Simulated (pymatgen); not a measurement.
# K₂TiF₆ seen with X-rays and with neutrons

K₂TiF₆ in the trigonal space group P3̄m1; a = 5.715 Å and c = 4.656 Å. The two patterns below are simulations from the same structure, for Co Kα₁ radiation (1.7890 Å) and neutrons of 1.594 Å (without magnetic scattering). The axis Q = 4π sin θ/λ doesn’t depend on the wavelength, so lines of the same planes stand at the same place.

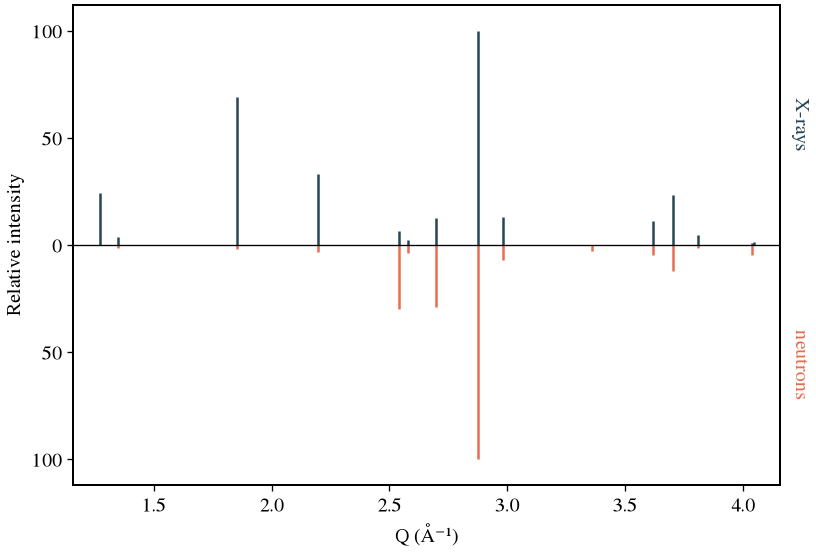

(021), at d = 2.185 Å, is the strongest line with both in the range shown. (101) goes from 69 % with X-rays to 2 % with neutrons. X-rays scatter from electrons, so Ti with 22 of them outweighs F with 9, and the atoms' scattering falls off towards high Q. Neutrons scatter from nuclei, without such a fall-off, and with scattering lengths that have nothing to do with the number of electrons: −3.4 fm for Ti, 3.7 fm for K and 5.7 fm for F. The negative sign of Ti means a phase opposite to that of the other nuclei. The X-ray pattern was computed with B factors of 1.3 to 1.4 Å², the neutron pattern with B factors of 1.1 to 1.4 Å². Both patterns are scaled to their strongest line in the range shown; lines under about 1 % are missing.

What the underlying runs cost (pymatgen, K2TiF6), all on 1 thread of Arm Neoverse V2, shared host:

| run | wall time |
| --- | --- |
| X-ray powder pattern | 1.4 s |
| neutron powder pattern | 1.3 s |
